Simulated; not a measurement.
# Ca on the Al site in AlN: how the atoms around it move

Ca on the Al site in AlN, a crystal with space group P6₃mc: neutral, in a supercell of 72 atoms whose total spin moment was set to 1 μB. The atoms were relaxed with PBE.

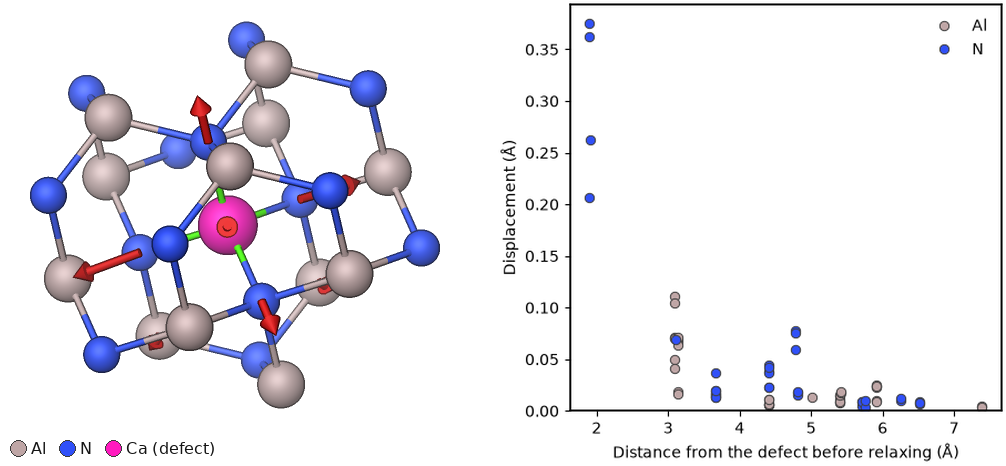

Left: the surroundings of the defect before relaxing, with arrows 4 times as long as the displacements. Right: how far each other atom moves.

The nearest neighbours of the Ca atom are four N. Their distance from it grows from 1.91 to 2.21 Å on average. They don't all do so alike: afterwards they lie between 2.18 and 2.28 Å away. Ca itself leaves the site's centre by 0.15 Å. The largest displacement of another atom is 0.37 Å; beyond 4.7 Å, half the shortest distance between a defect and its periodic image, no atom moves by more than 0.08 Å.

The run (relaxation of atoms, PBE, spin-polarised, CaAl35N36, 72 atoms, k-mesh 1×1×1, cutoff 420 eV) took 2.2 min on 4 threads of Arm Neoverse V1, shared host.
